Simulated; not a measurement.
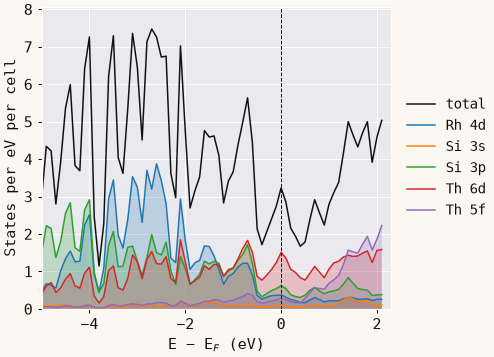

Density of states. Energies are counted from the Fermi level. The partial curves are projected on Löwdin-orthogonalised atomic shells.

Structure: Th$_{2}$Si$_{3}$Rh, space group Imm2 (No. 44), 6 atoms in the cell, Th2Si3Rh type.

DFT r2SCAN+U by linear response, scalar-relativistic, plane waves, PAW, no spin polarisation, 8×8×8 k mesh, 500 eV cutoff, Gaussian smearing of 0.05 eV.

Question: What is the density of states at the Fermi level?

Answer: It is a metal. The density of states at the Fermi level is about 2.7 per eV and cell (mean within 0.25 eV), or 0.45 per atom.

Question: Which states dominate at the Fermi level?

Answer: By projected weight, the states within 0.3 eV of the Fermi level are Th 6d (50 %), Si 3p (20 %) and Rh 4d (15 %).

Spin-orbit coupling is left out, which matters for Th.

The run behind this (6 atoms in its input) needed 7.8 min of wall time on 8 threads of Arm Neoverse V1, with a peak memory of 3.5 GiB. The host was shared, so the time is rough. The program was a development build.
